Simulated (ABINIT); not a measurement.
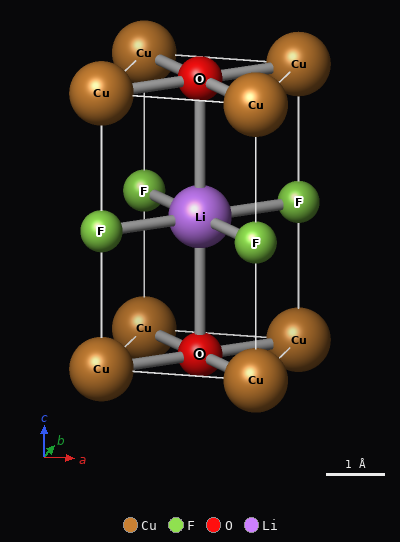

*The input geometry (ball-and-stick view of the cell of the calculation, seen slightly off an axis). An atom can appear more than once, as a periodic image.*

## Run report: LiCuOF, positron calculation (part 1 of 2)

- system: LiCuOF (4 atoms in the cell)
- method: Kohn-Sham DFT of a periodic cell, LDA-Teter, JTH PAW LDA v2.0, no spin polarisation (ABINIT 10.8.3)

The structure derives from a Materials Project entry.

Output:
```
.Version 10.8.3 of ABINIT
 DATASET    1 : space group P4/m m m (#123); Bravais tP (primitive tetrag.)
================================================================================
 Values of the parameters that define the memory need for DATASET  1.
     intxc =       0    ionmov =       0      iscf =      17    lmnmax =      18
     lnmax =       6     mgfft =      45  mpssoang =       3    mqgrid =    3001
     natom =       4  nloc_mem =       2    nspden =       1   nspinor =       1
    nsppol =       1      nsym =      16    n1xccc =       1    ntypat =       4
    occopt =       3   xclevel =       1
       mpw =        1684          nfft =       32805          nkpt =          30
 PAW method is used; the additional fine FFT grid is defined by:
   mgfftf=        50    nfftf =     45000
================================================================================
================================================================================

 DATASET    2 : space group P4/m m m (#123); Bravais tP (primitive tetrag.)
================================================================================
 Values of the parameters that define the memory need for DATASET  2.
     intxc =       0    ionmov =       0      iscf =      17    lmnmax =      18
     lnmax =       6     mgfft =      45  mpssoang =       3    mqgrid =    3001
     natom =       4  nloc_mem =       2    nspden =       1   nspinor =       1
    nsppol =       1      nsym =      16    n1xccc =       1    ntypat =       4
    occopt =       2   xclevel =       1
       mpw =         823          nfft =       32805          nkpt =           1
 PAW method is used; the additional fine FFT grid is defined by:
   mgfftf=        50    nfftf =     45000
================================================================================
================================================================================

--------------------------------------------------------------------------------
------------- Echo of variables that govern the present computation ------------
--------------------------------------------------------------------------------
 -outvars: echo values of preprocessed input variables --------
            acell      1.0000000000E+00  1.0000000000E+00  1.0000000000E+00 Bohr
              amu      6.35460000E+01  1.89984032E+01  1.59994000E+01
                       6.94100000E+00
             ecut      2.60000000E+01 Hartree
           getden1          0
           getden2          1
      ixcpositron1          1
      ixcpositron2         11
           jdtset        1    2
           kptopt1          1
           kptopt2          0
         kptrlatt        6    0    0      0    6    0      0    0    4
          kptrlen1     3.16850153E+01
          kptrlen2     3.00000000E+01
            natom           4
            nband1         22
            nband2          1
           ndtset           2
            ngfft          27      27      45
          ngfftdg          30      30      50
             nkpt1         30
             nkpt2          1
            nline1          4
            nline2         10
           nnsclo1          0
           nnsclo2          2
            nstep          80
             nsym          16
           ntypat           4
           occopt1          3
           occopt2          2
        optforces1          2
        optforces2          0
        optstress1          1
        optstress2          0
        pawecutdg      3.38000000E+01 Hartree
         positron1          0
         positron2          1
           prtden1          1
           prtden2          0
        prtebands           0
           prteig           0
            prtwf           0
            rprim      5.2808358794E+00  0.0000000000E+00  0.0000000000E+00
                       0.0000000000E+00  5.2808358794E+00  0.0000000000E+00
                       0.0000000000E+00  0.0000000000E+00  9.4266965784E+00
           shiftk1     0.00000000E+00  0.00000000E+00  0.00000000E+00
           shiftk2     5.00000000E-01  5.00000000E-01  5.00000000E-01
          spgroup         123
           toldfe1     0.00000000E+00 Hartree
           toldfe2     1.00000000E-07 Hartree
           tolvrs1     1.00000000E-10
           tolvrs2     0.00000000E+00
           tsmear1     1.83746611E-03 Hartree
           tsmear2     1.00000000E-02 Hartree
            typat      1  2  3  4
           useylm           1
           xangst      0.0000000000E+00  0.0000000000E+00  0.0000000000E+00
                       0.0000000000E+00  0.0000000000E+00  2.4941965000E+00
                       1.3972490000E+00  1.3972490000E+00  0.0000000000E+00
                       1.3972490000E+00  1.3972490000E+00  2.4941965000E+00
            xcart      0.0000000000E+00  0.0000000000E+00  0.0000000000E+00
                       0.0000000000E+00  0.0000000000E+00  4.7133482892E+00
                       2.6404179397E+00  2.6404179397E+00  0.0000000000E+00
                       2.6404179397E+00  2.6404179397E+00  4.7133482892E+00
             xred      0.0000000000E+00  0.0000000000E+00  0.0000000000E+00
                       0.0000000000E+00  0.0000000000E+00  5.0000000000E-01
                       5.0000000000E-01  5.0000000000E-01  0.0000000000E+00
                       5.0000000000E-01  5.0000000000E-01  5.0000000000E-01
            znucl       29.00000    9.00000    8.00000    3.00000

================================================================================

 chkinp: Checking input parameters for consistency, jdtset=   1.

 chkinp: Checking input parameters for consistency, jdtset=   2.

================================================================================
== DATASET  1 ==================================================================

--- !DatasetInfo
iteration_state: {dtset: 1, }
dimensions: {natom: 4, nkpt: 30, mband: 22, nsppol: 1, nspinor: 1, nspden: 1, mpw: 1684, }
cutoff_energies: {ecut:  26.0, pawecutdg:  33.8, }
electrons: {nelect:   3.50000000E+01, charge:   0.00000000E+00, occopt:   3.00000000E+00, tsmear:   1.83746611E-03, }
meta: {optdriver: 0, ionmov: 0, optcell: 0, iscf: 17, paral_kgb: 0, }
...

 Exchange-correlation functional for the present dataset will be:
  LDA: new Teter (4/93) with spin-polarized option - ixc=1
  S. Goedecker, M. Teter, J. Huetter, PRB 54, 1703 (1996)

 Real(R)+Recip(G) space primitive vectors, cartesian coordinates (Bohr,Bohr^-1):
 R(1)=  5.2808359  0.0000000  0.0000000  G(1)=  0.1893640  0.0000000  0.0000000
 R(2)=  0.0000000  5.2808359  0.0000000  G(2)=  0.0000000  0.1893640  0.0000000
 R(3)=  0.0000000  0.0000000  9.4266966  G(3)=  0.0000000  0.0000000  0.1060817
 Unit cell volume ucvol=  2.6288443E+02 bohr^3
 Angles (23,13,12)=  9.00000000E+01  9.00000000E+01  9.00000000E+01 degrees

 Coarse grid specifications (used for wave-functions):

 getcut: wavevector=  0.0000  0.0000  0.0000  ngfft=  27  27  45
         ecut(hartree)=     26.000   => boxcut(ratio)=   2.03349

 Fine grid specifications (used for densities):

 getcut: wavevector=  0.0000  0.0000  0.0000  ngfft=  30  30  50
         ecut(hartree)=     33.800   => boxcut(ratio)=   2.02669

--- Pseudopotential description ------------------------------------------------
- pspini: atom type   1  psp file is ./Cu.LDA_PW-JTH.xml
 Pseudopotential format is: paw10
 basis_size (lnmax)=  6 (lmn_size= 18), orbitals=   0   0   1   1   2   2
 Spheres core radius: rc_sph= 2.00090475
 Shapefunction is SIN type: shapef(r)=[sin(pi*r/rshp)/(pi*r/rshp)]**2
 Radius for shape functions =  1.80603571
 Compensation charge density is not taken into account in XC energy/potential

- pspini: atom type   2  psp file is ./F.LDA_PW-JTH.xml
 Pseudopotential format is: paw10
 basis_size (lnmax)=  4 (lmn_size=  8), orbitals=   0   0   1   1
 Spheres core radius: rc_sph= 1.40288605
 Shapefunction is SIN type: shapef(r)=[sin(pi*r/rshp)/(pi*r/rshp)]**2
 Radius for shape functions =  1.20455331
 Compensation charge density is not taken into account in XC energy/potential

- pspini: atom type   3  psp file is ./O.LDA_PW-JTH.xml
 Pseudopotential format is: paw10
 basis_size (lnmax)=  4 (lmn_size=  8), orbitals=   0   0   1   1
 Spheres core radius: rc_sph= 1.41465230
 Shapefunction is SIN type: shapef(r)=[sin(pi*r/rshp)/(pi*r/rshp)]**2
 Radius for shape functions =  1.20231231
 Compensation charge density is not taken into account in XC energy/potential

- pspini: atom type   4  psp file is ./Li.LDA_PW-JTH.xml
 Pseudopotential format is: paw10
 basis_size (lnmax)=  5 (lmn_size=  9), orbitals=   0   0   0   1   1
 Spheres core radius: rc_sph= 1.60264751
 Shapefunction is BESSEL type: shapef(r,l)=aa(1,l)*jl(q(1,l)*r)+aa(2,l)*jl(q(2,l)*r)
 Radius for shape functions =  1.30023672
 Compensation charge density is not taken into account in XC energy/potential

   1.83952052E+03                                ecore*ucvol(ha*bohr**3)
--------------------------------------------------------------------------------

================================================================================

--- !BeginCycle
iteration_state: {dtset: 1, }
solver: {iscf: 17, nstep: 80, nline: 4, wfoptalg: 10, }
tolerances: {tolvrs: 1.00E-10, }
...

     iter   Etot(hartree)      deltaE(h)  residm     nres2
 ETOT  1  -240.36224355415    -2.404E+02 3.426E+01 1.086E+01
 ETOT  2  -246.24080033833    -5.879E+00 1.991E-01 3.090E+01
 ETOT  3  -246.15003751630     9.076E-02 1.235E-01 9.276E+00
 ETOT  4  -246.14925013389     7.874E-04 3.072E-02 6.548E+00
 ETOT  5  -246.12383371219     2.542E-02 1.546E-02 1.411E+00
 ETOT  6  -246.11887830055     4.955E-03 2.627E-02 6.887E-02
 ETOT  7  -246.11930187849    -4.236E-04 7.284E-03 2.842E-02
 ETOT  8  -246.11924812555     5.375E-05 3.114E-03 8.206E-03
 ETOT  9  -246.11922751996     2.061E-05 1.769E-03 9.885E-04
 ETOT 10  -246.11922467117     2.849E-06 1.095E-03 1.953E-04
 ETOT 11  -246.11922440430     2.669E-07 1.219E-03 2.719E-05
 ETOT 12  -246.11922436379     4.051E-08 8.816E-04 1.104E-05
 ETOT 13  -246.11922433268     3.112E-08 9.279E-04 8.474E-07
 ETOT 14  -246.11922433186     8.159E-10 6.269E-04 2.517E-08
 ETOT 15  -246.11922433183     3.200E-11 1.091E-03 2.514E-08
 ETOT 16  -246.11922433174     9.067E-11 6.824E-04 8.891E-10
 ETOT 17  -246.11922433173     1.205E-11 1.080E-03 4.769E-10
 ETOT 18  -246.11922433173    -2.302E-12 5.984E-04 8.227E-11

 At SCF step   18       nres2   =  8.23E-11 < tolvrs=  1.00E-10 =>converged.

 Cartesian components of stress tensor (hartree/bohr^3)
  sigma(1 1)=  4.67694211E-04  sigma(3 2)=  0.00000000E+00
  sigma(2 2)=  4.67694211E-04  sigma(3 1)=  0.00000000E+00
  sigma(3 3)=  1.88700287E-04  sigma(2 1)=  0.00000000E+00

--- !ResultsGS
iteration_state: {dtset: 1, }
comment   : Summary of ground state results
lattice_vectors:
- [  5.2808359,   0.0000000,   0.0000000, ]
- [  0.0000000,   5.2808359,   0.0000000, ]
- [  0.0000000,   0.0000000,   9.4266966, ]
lattice_lengths: [   5.28084,    5.28084,    9.42670, ]
lattice_angles: [ 90.000,  90.000,  90.000, ] # degrees, (23, 13, 12)
lattice_volume:   2.6288443E+02
convergence: {deltae: -2.302E-12, res2:  8.227E-11, residm:  5.984E-04, diffor: null, }
etotal    :  -2.46119224E+02
entropy   :   0.00000000E+00
fermie    :   9.16679200E-02
cartesian_stress_tensor: # hartree/bohr^3
- [  4.67694211E-04,   0.00000000E+00,   0.00000000E+00, ]
- [  0.00000000E+00,   4.67694211E-04,   0.00000000E+00, ]
- [  0.00000000E+00,   0.00000000E+00,   1.88700287E-04, ]
pressure_GPa:  -1.1024E+01
xred      :
- [  0.0000E+00,   0.0000E+00,   0.0000E+00, Cu]
- [  0.0000E+00,   0.0000E+00,   5.0000E-01,  F]
- [  5.0000E-01,   5.0000E-01,   0.0000E+00,  O]
- [  5.0000E-01,   5.0000E-01,   5.0000E-01, Li]
cartesian_forces: # hartree/bohr
- [ -0.00000000E+00,  -0.00000000E+00,  -0.00000000E+00, ]
- [ -0.00000000E+00,  -0.00000000E+00,  -0.00000000E+00, ]
- [ -0.00000000E+00,  -0.00000000E+00,  -0.00000000E+00, ]
- [ -0.00000000E+00,  -0.00000000E+00,  -0.00000000E+00, ]
force_length_stats: {min:   0.00000000E+00, max:   0.00000000E+00, mean:   0.00000000E+00, }
...

 Integrated electronic density in atomic spheres:
 ------------------------------------------------
 Atom  Sphere_radius  Integrated_density
    1        2.00090         17.28957167
    2        1.40289          5.65624026
    3        1.41465          4.46009593
    4        1.60265          2.07572966

================================================================================

 ----iterations are completed or convergence reached----

 Mean square residual over all n,k,spin=   17.275E-07; max=  59.839E-05
 reduced coordinates (array xred) for    4 atoms
       0.000000000000      0.000000000000      0.000000000000
       0.000000000000      0.000000000000      0.500000000000
       0.500000000000      0.500000000000      0.000000000000
       0.500000000000      0.500000000000      0.500000000000
 rms dE/dt=  0.0000E+00; max dE/dt=  0.0000E+00; dE/dt below (all hartree)
    1       0.000000000000      0.000000000000      0.000000000000
    2       0.000000000000      0.000000000000      0.000000000000
    3       0.000000000000      0.000000000000      0.000000000000
    4       0.000000000000      0.000000000000      0.000000000000

 cartesian coordinates (angstrom) at end:
    1      0.00000000000000     0.00000000000000     0.00000000000000
    2      0.00000000000000     0.00000000000000     2.49419650000000
    3      1.39724900000000     1.39724900000000     0.00000000000000
    4      1.39724900000000     1.39724900000000     2.49419650000000

 cartesian forces (hartree/bohr) at end:
    1     -0.00000000000000    -0.00000000000000    -0.00000000000000
    2     -0.00000000000000    -0.00000000000000    -0.00000000000000
    3     -0.00000000000000    -0.00000000000000    -0.00000000000000
    4     -0.00000000000000    -0.00000000000000    -0.00000000000000
 frms,max,avg= 0.0000000E+00 0.0000000E+00   0.000E+00  0.000E+00  0.000E+00 h/b
```

The ABINIT run behind this (4 atoms in its input) took 53 s of wall time on one thread of Arm Neoverse V1. Launch command: `abinit run.abi > log 2>&1`. The host was shared with other jobs, which can slow a run.
